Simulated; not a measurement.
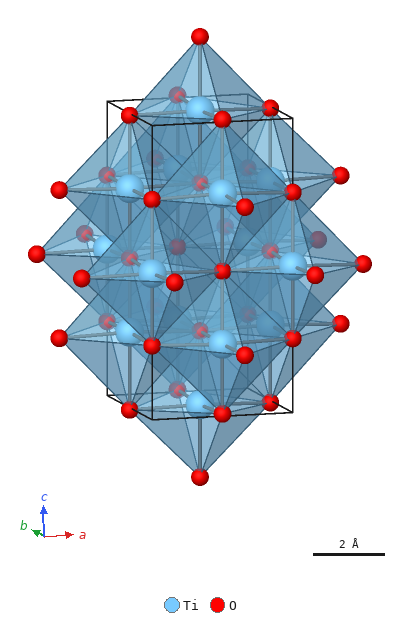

**Figure 1.** The input geometry (polyhedral view of the cell of the calculation, seen slightly off an axis; polyhedra are completed across the faces of the cell).

Single-point calculation of Ti3O4 (part 1 of 2)

System: Ti3O4 (14 atoms in the cell).
Method: DFT PBE+U, scalar-relativistic, plane waves, PAW, Ueff = 3 eV on Ti d, spin-polarised.

The structure derives from a Materials Project entry. Figures and captions count atoms from 1; the log counts them from 0 in places.

The program's output:
```
Ti: projections on atomic orbitals take those of the free atom [Ne] 3s2 3p6 3d2 4s2, of charge +0.00 (hamiltonian.pseudopotentials.projection_atoms); the dataset's partial waves leave at most 4.1e-7 of an orbital's norm unspanned inside its sphere
O: projections on atomic orbitals take those of the free atom [He] 2s2 2p4, of charge +0.00 (hamiltonian.pseudopotentials.projection_atoms); the dataset's partial waves leave at most 1.9e-8 of an orbital's norm unspanned inside its sphere
Engine: dft, x86_64-unknown-linux-gnu
Pseudopotentials: kind: paw
Pseudopotential: Ti, paw, valence charge 12, recommended cutoff 420 eV (normal), Ti.paw
Pseudopotential: O, paw, valence charge 6, recommended cutoff 420 eV (normal), O.paw
Functional definition: PBE
  parameter kappa = 0.804
  parameter beta = 0.06672455060314922
  exchange = pbe_x(kappa = kappa, mu = beta*pi^2/3)
  correlation = pbe_c(beta = beta)
Crystal: 14 atoms, lattice volume = 152.622 Å³
Basis set: ecut = 420 eV, 2947 PW (Γ), exchange–correlation on 60×60×120 points (8 copies of the dense FFT grid, shifted against one another)
Bands: 77, of which v1, the nominal top of the filled ones, is band 60 counted from 1 (59 counted from 0)
Symmetry: 4 space group operations
Space group: Pmm2 (ITA 25), of the structure as read, at distance tolerance 5.3e-5 Å
Magnetic group: BNS 25.65 (UNI 163), of the structure as read, at distance tolerance 5.3e-5 Å
k-points: 48 of 144 (time reversal used)
Non-local potential: Ti, projectors of the file, l = 0: 3, l = 1: 2, l = 2: 3, l = 3: 1
Non-local potential: O, projectors of the file, l = 0: 2, l = 1: 2, l = 2: 1
PAW form: soft (Blöchl's): semilocal exchange-correlation on the pseudo side does not see the compensation charge
PAW one-centre angular grid: Ti, 590 points (default); XC on 64 Gauss nodes
PAW one-centre angular grid: O, 110 points (default); XC on 64 Gauss nodes
Initial density: read from a saved state, or passed on in memory by an earlier SCF of this step, an earlier step, the calling program or the single point that the run made first
Stability of the state it starts from, as read at its close in the collinear treatment: not read negative (Ritz values of 1 − χ₀K, real part plus size of imaginary part, from 0.69 to 0.91, by its mixing steps under the symmetry group of the SCF that read it); its run was given moments
Starting moments: Σ|m| = 6 μB on 6 of 14 sites; this step starts from the density that it was given
Initial wavefunctions: pseudopotential atomic-orbital guess
Functional: x = pbe(κ = 0.804, μ = 0.2195149727645171), c = pbe(β = 0.06672455060314922)
the translation (0.5, 0.5, 0.5) carries every atom to within crystal.symmetry.tolerance of an atom of its element with the starting moment reversed, but both spin channels are solved: the run starts from a saved state that isn't shown to keep it, or this solve from the single point that its walk made first
iter 1 solved again at ethr=2.08e-5 eV; its pass at ethr=3.10e-3 eV (dr2=2.49e-2 eV) is discarded
SCF iter   1: F=—  HF=-19540.994910 eV  |F-HF|=—  |Δ(HF+E_count)|=         —  Δρ=2.80e-3 (↑2.80e-3 ↓2.80e-3)  dr2=2.50e-2  dr2_m=6.13e-3  M=0.000 μB ∫|m|=6.986 μB  β_m=0.30  ethr=2.08e-5  ⟨swp⟩=2.8  Hψ=38342  notcnv=0
preconditioner: auto → Kerker (q_TF=auto, 2.621 Å⁻¹)  [metal: Δε(μ)=0.011 eV  Ē_g=10.302 eV  σ=0.050 eV  W_gap=0.12  n_scr=46 (ndim 8)  ℏωp=25.5 eV  f_vac=0.027  D(μ)=9.19/eV (n_scr^D=84)]
spin=Collinear: Kerker preconditioning applied to the charge; magnetization (m = ρ↑ − ρ↓) channel mixes plain (no charge-response kernel on spin).
SCF iter   2: F=—  HF=-19541.000941 eV  |F-HF|=—  |Δ(HF+E_count)|=   6.03e-3  Δρ=3.10e-3 (↑3.10e-3 ↓3.10e-3)  dr2=2.68e-2  dr2_m=7.85e-3  M=0.000 μB ∫|m|=6.972 μB  β_m=0.65  ethr=2.08e-5  ⟨swp⟩=2.2  Hψ=9086  notcnv=0
SCF iter   3: F=—  HF=-19541.017349 eV  |F-HF|=—  |Δ(HF+E_count)|=   1.64e-2  Δρ=3.64e-3 (↑3.64e-3 ↓3.64e-3)  dr2=3.37e-2  dr2_m=1.08e-2  M=-0.000 μB ∫|m|=6.949 μB  β_m=0.70  ethr=2.08e-5  ⟨swp⟩=3.0  Hψ=11698  notcnv=0
SCF iter   4: F=—  HF=-19540.991302 eV  |F-HF|=—  |Δ(HF+E_count)|=   2.60e-2  Δρ=1.49e-3 (↑1.49e-3 ↓1.49e-3)  dr2=4.46e-3  dr2_m=1.78e-3  M=-0.000 μB ∫|m|=7.003 μB  β_m=0.91  ethr=2.08e-5  ⟨swp⟩=2.4  Hψ=13915  notcnv=0  defer=122
SCF iter   5: F=—  HF=-19540.984760 eV  |F-HF|=—  |Δ(HF+E_count)|=   6.54e-3  Δρ=1.12e-3 (↑1.11e-3 ↓1.12e-3)  dr2=4.77e-3  dr2_m=9.04e-4  M=0.000 μB ∫|m|=7.032 μB  β_m=0.96  ethr=3.71e-6  ⟨swp⟩=2.3  Hψ=14797  notcnv=0  defer=495
SCF iter   6: F=—  HF=-19540.982149 eV  |F-HF|=—  |Δ(HF+E_count)|=   2.61e-3  Δρ=8.96e-4 (↑8.96e-4 ↓8.95e-4)  dr2=2.96e-3  dr2_m=5.80e-4  M=-0.000 μB ∫|m|=7.044 μB  β_m=0.98  ethr=3.71e-6  ⟨swp⟩=2.1  Hψ=12371  notcnv=0  defer=495
SCF iter   7: F=—  HF=-19540.981182 eV  |F-HF|=—  |Δ(HF+E_count)|=   9.66e-4  Δρ=9.31e-4 (↑9.31e-4 ↓9.31e-4)  dr2=3.03e-3  dr2_m=6.43e-4  M=-0.000 μB ∫|m|=7.045 μB  β_m=0.23  ethr=2.47e-6  ⟨swp⟩=1.5  Hψ=6822  notcnv=0  defer=495
SCF iter   8: F=—  HF=-19540.979884 eV  |F-HF|=—  |Δ(HF+E_count)|=   1.30e-3  Δρ=1.06e-3 (↑1.06e-3 ↓1.06e-3)  dr2=3.88e-3  dr2_m=8.74e-4  M=-0.000 μB ∫|m|=7.046 μB  β_m=0.70  ethr=2.47e-6  ⟨swp⟩=1.8  Hψ=7852  notcnv=0  defer=495
SCF iter   9: F=—  HF=-19540.978860 eV  |F-HF|=—  |Δ(HF+E_count)|=   1.02e-3  Δρ=1.22e-3 (↑1.22e-3 ↓1.22e-3)  dr2=4.99e-3  dr2_m=1.11e-3  M=-0.000 μB ∫|m|=7.045 μB  β_m=0.85  ethr=2.47e-6  ⟨swp⟩=1.5  Hψ=6744  notcnv=0  defer=495
SCF iter  10: F=—  HF=-19540.978036 eV  |F-HF|=—  |Δ(HF+E_count)|=   8.24e-4  Δρ=1.35e-3 (↑1.35e-3 ↓1.35e-3)  dr2=6.27e-3  dr2_m=1.34e-3  M=-0.000 μB ∫|m|=7.045 μB  β_m=0.93  ethr=2.47e-6  ⟨swp⟩=1.2  Hψ=6646  notcnv=0  defer=495
SCF iter  11: F=—  HF=-19540.977845 eV  |F-HF|=—  |Δ(HF+E_count)|=   1.91e-4  Δρ=1.34e-3 (↑1.34e-3 ↓1.34e-3)  dr2=6.05e-3  dr2_m=1.33e-3  M=-0.000 μB ∫|m|=7.046 μB  β_m=0.02  ethr=2.47e-6  ⟨swp⟩=1.0  Hψ=6574  notcnv=0  defer=495
SCF iter  12: F=—  HF=-19540.977979 eV  |F-HF|=—  |Δ(HF+E_count)|=   1.35e-4  Δρ=1.29e-3 (↑1.29e-3 ↓1.29e-3)  dr2=5.09e-3  dr2_m=1.23e-3  M=-0.000 μB ∫|m|=7.050 μB  β_m=0.19  ethr=2.47e-6  ⟨swp⟩=2.0  Hψ=6810  notcnv=0  defer=495
SCF iter  13: F=—  HF=-19540.979315 eV  |F-HF|=—  |Δ(HF+E_count)|=   1.34e-3  Δρ=1.03e-3 (↑1.03e-3 ↓1.03e-3)  dr2=3.14e-3  dr2_m=8.22e-4  M=-0.000 μB ∫|m|=7.044 μB  β_m=0.13  ethr=2.47e-6  ⟨swp⟩=2.0  Hψ=9470  notcnv=0  defer=495
SCF iter  14: F=—  HF=-19540.981979 eV  |F-HF|=—  |Δ(HF+E_count)|=   2.66e-3  Δρ=6.44e-4 (↑6.44e-4 ↓6.43e-4)  dr2=1.02e-3  dr2_m=3.19e-4  M=-0.000 μB ∫|m|=7.040 μB  β_m=0.18  ethr=2.47e-6  ⟨swp⟩=2.0  Hψ=12423  notcnv=0  defer=503
SCF iter  15: F=—  HF=-19540.986101 eV  |F-HF|=—  |Δ(HF+E_count)|=   4.12e-3  Δρ=1.14e-3 (↑1.14e-3 ↓1.14e-3)  dr2=4.30e-3  dr2_m=1.03e-3  M=-0.000 μB ∫|m|=7.023 μB  β_m=0.10  ethr=8.49e-7  ⟨swp⟩=2.1  Hψ=12781  notcnv=0  defer=504  recentre
SCF iter  16: F=—  HF=-19540.986178 eV  |F-HF|=—  |Δ(HF+E_count)|=   7.70e-5  Δρ=1.42e-3 (↑1.42e-3 ↓1.41e-3)  dr2=6.65e-3  dr2_m=1.63e-3  M=-0.000 μB ∫|m|=7.017 μB  β_m=0.24  ethr=8.49e-7  ⟨swp⟩=2.0  Hψ=12250  notcnv=0  defer=503
SCF iter  17: F=—  HF=-19540.986081 eV  |F-HF|=—  |Δ(HF+E_count)|=   9.69e-5  Δρ=1.23e-3 (↑1.23e-3 ↓1.23e-3)  dr2=5.30e-3  dr2_m=1.17e-3  M=-0.000 μB ∫|m|=7.023 μB  β_m=0.05  ethr=8.49e-7  ⟨swp⟩=2.0  Hψ=11811  notcnv=0  defer=503
SCF iter  18: F=—  HF=-19540.988832 eV  |F-HF|=—  |Δ(HF+E_count)|=   2.75e-3  Δρ=1.76e-3 (↑1.76e-3 ↓1.76e-3)  dr2=1.02e-2  dr2_m=2.34e-3  M=0.001 μB ∫|m|=7.010 μB  β_m=0.24  ethr=8.49e-7  ⟨swp⟩=2.0  Hψ=12014  notcnv=0  defer=499
SCF iter  19: F=—  HF=-19540.985322 eV  |F-HF|=—  |Δ(HF+E_count)|=   3.51e-3  Δρ=9.73e-4 (↑9.73e-4 ↓9.72e-4)  dr2=3.14e-3  dr2_m=7.29e-4  M=-0.000 μB ∫|m|=7.028 μB  β_m=0.32  ethr=8.49e-7  ⟨swp⟩=2.0  Hψ=12375  notcnv=0  defer=499
SCF iter  20: F=—  HF=-19540.984432 eV  |F-HF|=—  |Δ(HF+E_count)|=   8.90e-4  Δρ=7.56e-4 (↑7.53e-4 ↓7.56e-4)  dr2=1.75e-3  dr2_m=4.35e-4  M=-0.000 μB ∫|m|=7.035 μB  β_m=0.66  ethr=8.49e-7  ⟨swp⟩=1.9  Hψ=9582  notcnv=0  defer=499
SCF iter  21: F=—  HF=-19540.984044 eV  |F-HF|=—  |Δ(HF+E_count)|=   3.88e-4  Δρ=7.21e-4 (↑7.19e-4 ↓7.21e-4)  dr2=1.61e-3  dr2_m=3.95e-4  M=-0.000 μB ∫|m|=7.037 μB  β_m=0.83  ethr=8.49e-7  ⟨swp⟩=1.5  Hψ=6482  notcnv=0  defer=499
SCF iter  22: F=—  HF=-19540.982949 eV  |F-HF|=—  |Δ(HF+E_count)|=   1.09e-3  Δρ=6.92e-4 (↑6.91e-4 ↓6.92e-4)  dr2=1.50e-3  dr2_m=3.63e-4  M=-0.000 μB ∫|m|=7.040 μB  β_m=0.22  ethr=8.49e-7  ⟨swp⟩=2.0  Hψ=11796  notcnv=0  defer=499
SCF iter  23: F=—  HF=-19540.982158 eV  |F-HF|=—  |Δ(HF+E_count)|=   7.92e-4  Δρ=6.60e-4 (↑6.51e-4 ↓6.60e-4)  dr2=1.22e-3  dr2_m=3.32e-4  M=-0.000 μB ∫|m|=7.044 μB  β_m=0.08  ethr=8.49e-7  ⟨swp⟩=1.8  Hψ=8816  notcnv=0  defer=499
SCF iter  24: F=—  HF=-19540.983228 eV  |F-HF|=—  |Δ(HF+E_count)|=   1.07e-3  Δρ=6.68e-4 (↑6.67e-4 ↓6.68e-4)  dr2=1.35e-3  dr2_m=3.40e-4  M=0.000 μB ∫|m|=7.040 μB  β_m=0.47  ethr=8.49e-7  ⟨swp⟩=2.0  Hψ=11689  notcnv=0  defer=499
SCF iter  25: F=—  HF=-19540.980491 eV  |F-HF|=—  |Δ(HF+E_count)|=   2.74e-3  Δρ=8.89e-4 (↑8.84e-4 ↓8.89e-4)  dr2=2.48e-3  dr2_m=5.87e-4  M=-0.000 μB ∫|m|=7.044 μB  β_m=0.25  ethr=8.49e-7  ⟨swp⟩=2.0  Hψ=12404  notcnv=0  defer=499
SCF iter  26: F=—  HF=-19540.983735 eV  |F-HF|=—  |Δ(HF+E_count)|=   3.24e-3  Δρ=7.34e-4 (↑7.32e-4 ↓7.34e-4)  dr2=1.70e-3  dr2_m=4.04e-4  M=0.000 μB ∫|m|=7.038 μB  β_m=0.11  ethr=8.49e-7  ⟨swp⟩=2.0  Hψ=12946  notcnv=0  defer=505
SCF iter  27: F=—  HF=-19540.992633 eV  |F-HF|=—  |Δ(HF+E_count)|=   8.90e-3  Δρ=2.39e-3 (↑2.39e-3 ↓2.39e-3)  dr2=1.77e-2  dr2_m=4.35e-3  M=0.001 μB ∫|m|=7.001 μB  β_m=0.25  ethr=8.49e-7  ⟨swp⟩=2.7  Hψ=13293  notcnv=0  defer=499  recentre
SCF iter  28: F=—  HF=-19540.979585 eV  |F-HF|=—  |Δ(HF+E_count)|=   1.30e-2  Δρ=1.01e-3 (↑1.01e-3 ↓1.01e-3)  dr2=3.24e-3  dr2_m=7.71e-4  M=-0.000 μB ∫|m|=7.044 μB  β_m=0.16  ethr=8.49e-7  ⟨swp⟩=3.2  Hψ=15599  notcnv=0  defer=511
SCF iter  29: F=—  HF=-19540.980499 eV  |F-HF|=—  |Δ(HF+E_count)|=   9.14e-4  Δρ=8.77e-4 (↑8.74e-4 ↓8.77e-4)  dr2=2.41e-3  dr2_m=5.78e-4  M=-0.000 μB ∫|m|=7.044 μB  β_m=0.10  ethr=8.49e-7  ⟨swp⟩=1.8  Hψ=9064  notcnv=0  defer=502
SCF iter  30: F=—  HF=-19540.980119 eV  |F-HF|=—  |Δ(HF+E_count)|=   3.81e-4  Δρ=9.35e-4 (↑9.31e-4 ↓9.35e-4)  dr2=2.77e-3  dr2_m=6.54e-4  M=-0.000 μB ∫|m|=7.044 μB  β_m=0.01  ethr=8.49e-7  ⟨swp⟩=1.5  Hψ=6490  notcnv=0  defer=502
SCF iter  31: F=—  HF=-19540.981103 eV  |F-HF|=—  |Δ(HF+E_count)|=   9.85e-4  Δρ=8.01e-4 (↑7.97e-4 ↓8.01e-4)  dr2=1.97e-3  dr2_m=4.79e-4  M=-0.000 μB ∫|m|=7.044 μB  β_m=0.03  ethr=8.49e-7  ⟨swp⟩=2.0  Hψ=11642  notcnv=0  defer=502
SCF iter  32: F=—  HF=-19540.982502 eV  |F-HF|=—  |Δ(HF+E_count)|=   1.40e-3  Δρ=7.02e-4 (↑6.99e-4 ↓7.02e-4)  dr2=1.54e-3  dr2_m=3.69e-4  M=-0.000 μB ∫|m|=7.042 μB  β_m=0.02  ethr=8.49e-7  ⟨swp⟩=2.0  Hψ=11816  notcnv=0  defer=502
SCF iter  33: F=—  HF=-19540.980942 eV  |F-HF|=—  |Δ(HF+E_count)|=   1.56e-3  Δρ=8.35e-4 (↑8.29e-4 ↓8.35e-4)  dr2=2.18e-3  dr2_m=5.14e-4  M=-0.000 μB ∫|m|=7.044 μB  β_m=0.01  ethr=8.33e-7  ⟨swp⟩=6.8  Hψ=40720  notcnv=0
SCF iter  34: F=—  HF=-19540.982439 eV  |F-HF|=—  |Δ(HF+E_count)|=   1.50e-3  Δρ=7.03e-4 (↑7.01e-4 ↓7.03e-4)  dr2=1.55e-3  dr2_m=3.72e-4  M=-0.000 μB ∫|m|=7.042 μB  β_m=0.00  ethr=8.33e-7  ⟨swp⟩=5.1  Hψ=38677  notcnv=0
SCF iter  35: F=—  HF=-19540.984863 eV  |F-HF|=—  |Δ(HF+E_count)|=   2.42e-3  Δρ=8.59e-4 (↑8.59e-4 ↓8.59e-4)  dr2=2.35e-3  dr2_m=5.54e-4  M=0.000 μB ∫|m|=7.032 μB  β_m=0.01  ethr=8.33e-7  ⟨swp⟩=5.6  Hψ=33421  notcnv=0
SCF iter  36: F=—  HF=-19540.990413 eV  |F-HF|=—  |Δ(HF+E_count)|=   5.55e-3  Δρ=1.98e-3 (↑1.98e-3 ↓1.98e-3)  dr2=1.23e-2  dr2_m=2.99e-3  M=0.000 μB ∫|m|=7.008 μB  β_m=0.00  ethr=8.33e-7  ⟨swp⟩=5.9  Hψ=34537  notcnv=0  recentre
SCF iter  37: F=—  HF=-19540.983091 eV  |F-HF|=—  |Δ(HF+E_count)|=   7.32e-3  Δρ=6.90e-4 (↑6.90e-4 ↓6.90e-4)  dr2=1.49e-3  dr2_m=3.63e-4  M=0.000 μB ∫|m|=7.040 μB  β_m=0.00  ethr=8.33e-7  ⟨swp⟩=6.4  Hψ=36132  notcnv=0
SCF iter  38: F=—  HF=-19540.984105 eV  |F-HF|=—  |Δ(HF+E_count)|=   1.01e-3  Δρ=7.46e-4 (↑7.46e-4 ↓7.46e-4)  dr2=1.75e-3  dr2_m=4.24e-4  M=0.000 μB ∫|m|=7.036 μB  β_m=0.00  ethr=8.33e-7  ⟨swp⟩=4.7  Hψ=37393  notcnv=0
SCF iter  39: F=—  HF=-19540.982369 eV  |F-HF|=—  |Δ(HF+E_count)|=   1.74e-3  Δρ=6.97e-4 (↑6.96e-4 ↓6.97e-4)  dr2=1.50e-3  dr2_m=3.69e-4  M=-0.000 μB ∫|m|=7.042 μB  β_m=0.00  ethr=8.33e-7  ⟨swp⟩=5.4  Hψ=39198  notcnv=0
SCF iter  40: F=—  HF=-19540.981421 eV  |F-HF|=—  |Δ(HF+E_count)|=   9.48e-4  Δρ=7.71e-4 (↑7.70e-4 ↓7.71e-4)  dr2=1.86e-3  dr2_m=4.51e-4  M=-0.000 μB ∫|m|=7.043 μB  β_m=0.00  ethr=8.33e-7  ⟨swp⟩=4.7  Hψ=37790  notcnv=0
SCF iter  41: F=—  HF=-19540.982353 eV  |F-HF|=—  |Δ(HF+E_count)|=   9.32e-4  Δρ=6.94e-4 (↑6.94e-4 ↓6.94e-4)  dr2=1.48e-3  dr2_m=3.67e-4  M=-0.000 μB ∫|m|=7.042 μB  β_m=0.00  ethr=8.33e-7  ⟨swp⟩=4.6  Hψ=37326  notcnv=0
SCF iter  42: F=—  HF=-19540.983697 eV  |F-HF|=—  |Δ(HF+E_count)|=   1.34e-3  Δρ=7.06e-4 (↑7.06e-4 ↓7.06e-4)  dr2=1.56e-3  dr2_m=3.80e-4  M=-0.000 μB ∫|m|=7.038 μB  ethr=8.33e-7  ⟨swp⟩=5.1  Hψ=38709  notcnv=0
Mixer restart at iter 42: flushing history
iteration 42: the SCF's residuals had fallen too slowly under its mixing. It goes on by minimising its free energy, and can end on another state than longer mixing would; under `scf.algorithm: density_mixing` no SCF does so, but by `scf.convergence.dm_fallback`
SCF iter  43: F=—  HF=-19541.100136 eV  |F-HF|=—  |Δ(HF+E_count)|=   1.16e-1  Δρ=3.19e-3 (↑3.10e-3 ↓3.19e-3)  dr2=6.52e-2  dr2_m=8.48e-4  M=-0.000 μB ∫|m|=6.972 μB  ethr=8.33e-7  ⟨swp⟩=12.1  Hψ=71646  notcnv=0
SCF iter  44: F=—  HF=-19541.095420 eV  |F-HF|=—  |Δ(HF+E_count)|=   4.72e-3  Δρ=1.51e-3 (↑1.48e-3 ↓1.51e-3)  dr2=1.46e-2  dr2_m=4.65e-4  M=0.000 μB ∫|m|=6.969 μB  ethr=8.33e-7  ⟨swp⟩=7.5  Hψ=42599  notcnv=0
SCF iter  45: F=—  HF=-19541.093413 eV  |F-HF|=—  |Δ(HF+E_count)|=   2.01e-3  Δρ=4.13e-4 (↑4.13e-4 ↓2.95e-4)  dr2=1.09e-3  dr2_m=2.79e-5  M=-0.000 μB ∫|m|=6.973 μB  ethr=8.33e-7  ⟨swp⟩=6.4  Hψ=35834  notcnv=0
SCF iter  46: F=—  HF=-19541.093314 eV  |F-HF|=—  |Δ(HF+E_count)|=   9.86e-5  Δρ=1.07e-4 (↑8.86e-5 ↓1.07e-4)  dr2=7.42e-5  dr2_m=2.29e-6  M=0.000 μB ∫|m|=6.976 μB  ethr=8.33e-7  ⟨swp⟩=5.1  Hψ=28297  notcnv=0
SCF iter  47: F=—  HF=-19541.093304 eV  |F-HF|=—  |Δ(HF+E_count)|=   1.01e-5  Δρ=3.69e-5 (↑3.69e-5 ↓2.24e-5)  dr2=9.37e-6  dr2_m=3.43e-7  M=0.000 μB ∫|m|=6.976 μB  ethr=6.18e-8  ⟨swp⟩=3.6  Hψ=22773  notcnv=0
SCF iter  48: F=—  HF=-19541.093303 eV  |F-HF|=—  |Δ(HF+E_count)|=   6.62e-7  Δρ=1.19e-5 (↑1.07e-5 ↓1.19e-5)  dr2=8.67e-7  dr2_m=4.77e-8  M=-0.000 μB ∫|m|=6.976 μB  ethr=7.81e-9  ⟨swp⟩=2.2  Hψ=19377  notcnv=0
SCF iter  49: F=—  HF=-19541.093303 eV  |F-HF|=—  |Δ(HF+E_count)|=   3.69e-8  Δρ=2.55e-6 (↑2.26e-6 ↓2.55e-6)  dr2=6.87e-8  dr2_m=2.01e-9  M=0.000 μB ∫|m|=6.976 μB  ethr=8.33e-11  ⟨swp⟩=4.0  Hψ=27315  notcnv=0
SCF iter  50: F=-19541.093303 eV  HF=-19541.093303 eV  |F-HF|=1.80e-9  |Δ(HF+E_count)|=   4.27e-9  Δρ=6.46e-7 (↑5.78e-7 ↓6.46e-7)  dr2=2.46e-9  dr2_m=2.35e-10  M=-0.000 μB ∫|m|=6.976 μB  ethr=5.73e-11  ⟨swp⟩=2.2  Hψ=20267  notcnv=0
SCF iter  51: F=-19541.093303 eV  HF=-19541.093303 eV  |F-HF|=1.83e-9  |Δ(HF+E_count)|=    0.00e0  Δρ=6.51e-7 (↑5.83e-7 ↓6.51e-7)  dr2=2.48e-9  dr2_m=2.38e-10  M=-0.000 μB ∫|m|=6.976 μB  ethr=2.05e-12  ⟨swp⟩=1.1  Hψ=21943  notcnv=0
SCF 1 converged in 51 iterations: F = -19541.093303 eV  dr2 = 2.48e-9
  greatest PAW one-centre occupation: 0.999 electrons in one spin orbital (limit 2), on the Ti atom at site 7 (counted from 0), in its partial waves of l = 0
```

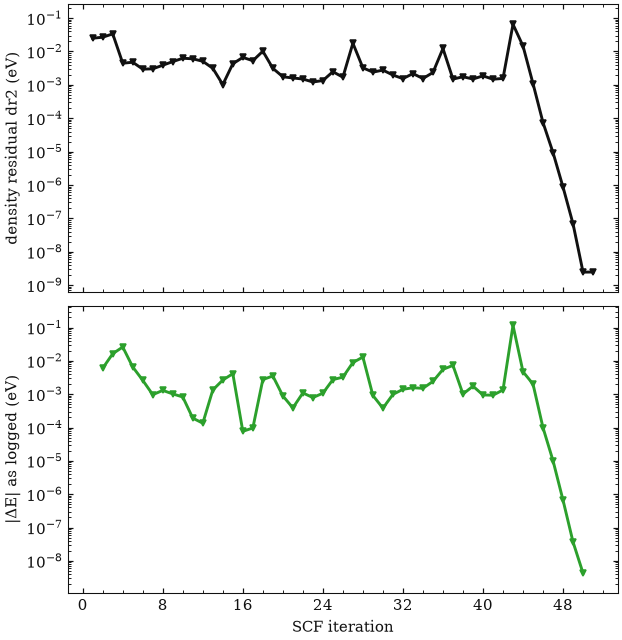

**Figure 2.** Convergence of the self-consistent field: density residual dr2 and size of the energy change against the SCF iteration. The residual saws up and down around 2.5 × 10⁻³ from about step 4 to 42 before it settles.

The PBE+U single point behind this (14 atoms in its input) took 3.6 min of wall time on 4 threads of Intel Xeon 6975P-C (Granite Rapids), with a peak memory of 3.1 GiB. Command: `dft run input.yaml --threads 4 --pin off --max-ram 10240MiB --backend cpu --events-out ev --progress --plain --runs-dir out`. The host was shared, and the program was a development build.
